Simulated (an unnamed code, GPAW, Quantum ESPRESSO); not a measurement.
# HgSe: valence-band photoemission, part 8 of 8

What would valence photoemission of HgSe look like, and what sets its shape? Spin–orbit coupling is left out of the bands throughout.

unnamed code, Quantum ESPRESSO 7.5 and GPAW 26.7.0; DFT, LDA, plane-wave PAW, default files, scalar-relativistic (the session's first sound run).

So far. Step 3 (Quantum ESPRESSO: self-consistent run): The run ends at a pressure of -0.21 GPa. Step 6 (Quantum ESPRESSO: bands): Of the bands kept, 1 crosses the Fermi level on this path.

### Step 10. Other settings

This step: DFT, LDA, plane-wave PAW, default files, scalar-relativistic; changed: basis.ecutwfc = "18.4 Ry", magnetization = {"spin_polarized": true}, scf.initial_density.chi_scale = 0.1 (unnamed code).

Other settings are tried.

The input, input.yaml:

```yaml
crystal:
  lattice:
    - [0.0, 3.039, 3.039]
    - [3.039, 0.0, 3.039]
    - [3.039, 3.039, 0.0]
  atoms:
    - { symbol: Hg, position: [0.0, 0.0, 0.0], spin: 2.0 }
    - { symbol: Se, position: [0.75, 0.75, 0.75], spin: 1.0 }
kpoints:
  mp_grid: { grid: [8, 8, 8] }
scf:
  occupations: { method: fermi_dirac, width: 0.02 }
  n_extra_bands: 8
  initial_density: { chi_scale: 0.1 }
hamiltonian:
  xc: lda
  pseudopotentials: { kind: paw }
output:
  forces: true
  stress: true
  dos:
    projected: true
    de: 0.05
    e_range: [-30, 12]
    nscf_kmesh: { grid: [14, 14, 14] }
basis:
  ecutwfc: "18.4 Ry"
magnetization:
  spin_polarized: true
```

Launch:

```bash
dft run input.yaml --threads 4 --pin off --max-ram 8192MiB --backend cpu --events-out ev --progress --plain --runs-dir out
```

Numbers of over 12 decimals in the logs are rounded to 6 here.

Output:

```text
Warning: basis.ecutwfc = 250.344753 eV is below the records' recommended 420 eV, and the density's cutoff is lower with it unless basis.ecutrho_ratio is high enough to keep the records' density cutoff: compare with a run at a higher cutoff
[...]
Crystal: 2 atoms, lattice volume = 56.133 Å³
Basis set: ecut = 250.344753 eV, 531 PW (Γ)
Bands: 26, of which v1, the nominal top of the filled ones, is band 18 counted from 1 (17 counted from 0)
Symmetry: 24 space group operations
[...]
k-points: 29 of 512 (time reversal used)
[...]
Starting moments: Σ|m| = 3 μB on 2 of 2 sites
[...]
SCF iter   1: F=—  HF=-18904.051985 eV  |F-HF|=—  |Δ(HF+E_count)|=         —  Δρ=1.02e-1 (↑1.02e-1 ↓7.44e-2)  dr2=1.51e0  dr2_m=3.82e0  M=0.005 μB ∫|m|=0.138 μB  β_m=0.30  ethr=3.10e-3  ⟨swp⟩=6.1  Hψ=6361  notcnv=0
[...]
SCF iter   5: F=—  HF=-18904.174941 eV  |F-HF|=—  |Δ(HF+E_count)|=   4.16e-2  Δρ=2.16e-2 (↑2.15e-2 ↓2.16e-2)  dr2=1.05e-4  dr2_m=2.39e-1  M=0.004 μB ∫|m|=0.038 μB  β_m=0.30  ethr=9.68e-7  ⟨swp⟩=2.0  Hψ=2131  notcnv=0  defer=191
[...]
spin-set hold released at iteration 5 (site moments contracting): the magnetisation degrees of freedom join the quasi-Newton model from the next iteration; the mixer history was flushed
SCF iter   6: F=—  HF=-18904.195799 eV  |F-HF|=—  |Δ(HF+E_count)|=   2.09e-2  Δρ=1.53e-2 (↑1.52e-2 ↓1.53e-2)  dr2=4.33e-5  dr2_m=1.19e-1  M=0.004 μB ∫|m|=0.028 μB  β_m=0.65  ethr=2.93e-7  ⟨swp⟩=2.0  Hψ=1985  notcnv=0  defer=191
[...]
SCF iter  13: F=-18904.216804 eV  HF=-18904.216804 eV  |F-HF|=3.64e-12  |Δ(HF+E_count)|=  9.46e-11  Δρ=4.23e-8 (↑4.23e-8 ↓4.11e-8)  dr2=7.85e-14  dr2_m=8.69e-13  M=0.000 μB ∫|m|=0.000 μB  ethr=1.00e-12  ⟨swp⟩=2.0  Hψ=2538  notcnv=0
SCF 1 converged in 13 iterations: F = -18904.216804 eV  dr2 = 7.85e-14
[...]
WARN: the starting moments were not kept: the SCF closed with an absolute magnetisation of 4.9e-7 μB, where they sum to 3 μB in size (2 sites). That is at most 0.1 of that sum. Measured as dr2_m measures the in/out step, that magnetisation stands 3.0e-14 eV from none, at or under the dr2_threshold of 1.0e-7 eV: it is no larger than a step whose dr2_m would equal this threshold. The system may hold no moment; this SCF [...]
NSCF: frozen V_eff on 104 k-points
SCF converged after 13 iterations
Magnetization: 0.0000 μB (18.0000 up, 18.0000 down)
Absolute magnetization: 0.0000 μB (∫|ρ↑−ρ↓|, with the PAW one-centre terms)
[...]
Per-site moments (μB) at R_I (Å): [(-6.47245439689122e-8, 1.085639), (2.0895027030739652e-7, 1.085639)]
Free energy (F): -18904.216804 eV
[...]
Internal energy: -18904.216653 eV  (E = F + TS)
E sigma→0 (E₀):  -18904.216729 eV
Entropy (-TS):   -0.000152 eV (-0.076 meV/atom)
Fermi energy:    8.530858 eV
[...]
--- Stress (GPa, compression-positive) ---
       -0.487936       0.000000      -0.000000
       -0.000000      -0.487936       0.000000
       -0.000000       0.000000      -0.487936
  P = ⅓ Tr σ = -0.4879 GPa (-4.879 kbar)
--- Band table (eV; the first three rows and the last of 58) ---
  k-point 0 ↑: bands = [... 14 lower, 1.9723, 7.3789, 8.5169, 8.5169, 8.5169, 14.0406, 14.0406, 14.0406, ... 4 higher]
  k-point 1 ↑: bands = [... 14 lower, 1.9870, 6.5537, 8.3620, 8.3620, 9.0615, 13.6384, 14.2605, 14.2605, ... 4 higher]
  k-point 2 ↑: bands = [... 14 lower, 2.0128, 5.1861, 8.0171, 8.0171, 9.4845, 13.7752, 14.6617, 14.6617, ... 4 higher]
  k-point 28 ↓: bands = [... 14 lower, 2.5872, 3.1644, 5.7759, 6.0854, 12.0906, 13.5428, 14.5467, 15.8492, ... 4 higher]
```

Wall time 3.4 s (4 threads of Arm Neoverse V2, shared host); peak memory 0.32 GiB; 12 s of CPU time.

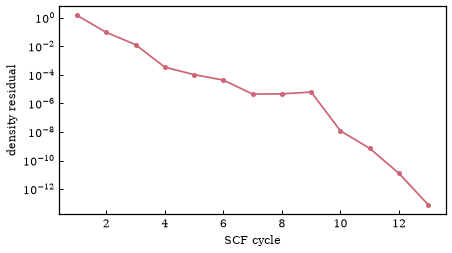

Residual by cycle in this run.

The run finished with changed settings (basis.ecutwfc = "18.4 Ry", magnetization = {"spin_polarized": true} and scf.initial_density.chi_scale = 0.1); it serves as a test.

The two runs compared:

| quantity | this run | sound run | difference |
| --- | --- | --- | --- |
| free energy (eV) | -18904.22 | -18906.06 | 1.84 |
| energy at zero smearing (eV) | -18904.22 | -18906.06 | 1.84 |
| smearing term TS (eV) | 1.516e-4 | 1.510e-4 | 6.3e-7 |
| Fermi energy (eV) | 8.5309 | 8.5795 | -0.0487 |
| magnetization (μB) | 7.072e-8 | 0 | 7.1e-8 |
| absolute magnetization (μB) | 4.832e-7 | 0 | 4.8e-7 |
| pressure (GPa) | -0.48794 | -0.40885 | -0.0791 |
| share of occupied states in no projected shell (of the occupied states in the window) | 0.0117 | 0.0123 | -6.0e-4 |
| DOS at the Fermi level (states/eV/cell) | 0.0137 | 0.0136 | 1.0e-4 |

The two runs differ clearly in the pressure: -0.488 GPa against -0.409 GPa.

### Step 11. What came out

```json
{
  "least gap on the mesh and the path": "under 0.05 eV or none",
  "strongest listed peak within 13 eV of the zero, at 1486.7 eV": "6.7 eV binding, mostly Hg 5d",
  "strongest listed peak within 13 eV of the zero, at 21.2 eV": "6.7 eV binding, mostly Hg 5d",
  "Hg 5d centre of the filled part": "-6.43 eV (9.9 states an atom)",
  "LDA (4.6 s on 4 threads)": "no clear gap, highest Al Kα peak within 13 eV at 6.7 eV (Hg 5d)",
  "qe": "no clear gap, highest Al Kα peak within 13 eV at 6.5 eV (Hg 5d)"
}
```

In words: HgSe is without a gap at the base level, and its valence spectrum changes with photon energy as the shells' cross sections do. At 21.2 eV the valence spectrum has its highest listed peaks within 10.8 eV at 1.8 eV (Se 4p) and 6.7 eV (Hg 5d). At 1486.7 eV the valence spectrum has its highest listed peak within 13 eV at 6.7 eV (Hg 5d). The shell named is the one with most of the intensity, cross sections included, not always the one with most states there. At 21.2 eV the area is led by Hg 5d (65 %), at 5950 eV by Hg 5d (82 %). These are Kohn–Sham levels; self-energy shifts and satellites are missing. Semilocal functionals underbind filled localised shells, so the Hg 5d peak should lie deeper in a measurement, and spin–orbit coupling splits d and f lines of heavy atoms. Each run has its own recipe for the spectra (widths, photon energies, in some runs the light), so peak heights and places can differ between runs for that reason too. Spin–orbit coupling is left out, which matters for the heavy atoms here.

[Logs are printed without paths, hosts, clocks, repeated set-up lines and the standing remarks that a program may print on its own settings, such as how far it seeks lower states.]

[Hosts, paths, dates, database ids (printed as entryN), source tags and the programs' standing remarks are cut or masked in the printed files.]

[Maps of the electrostatic potential energy from the unnamed code leave out the sawtooth potential of an applied field or a dipole correction, so their vacuum need not be flat; work functions include it.]

[Peak lists hold at most the 14 tallest peaks of each spectrum; further lines can be left out.]
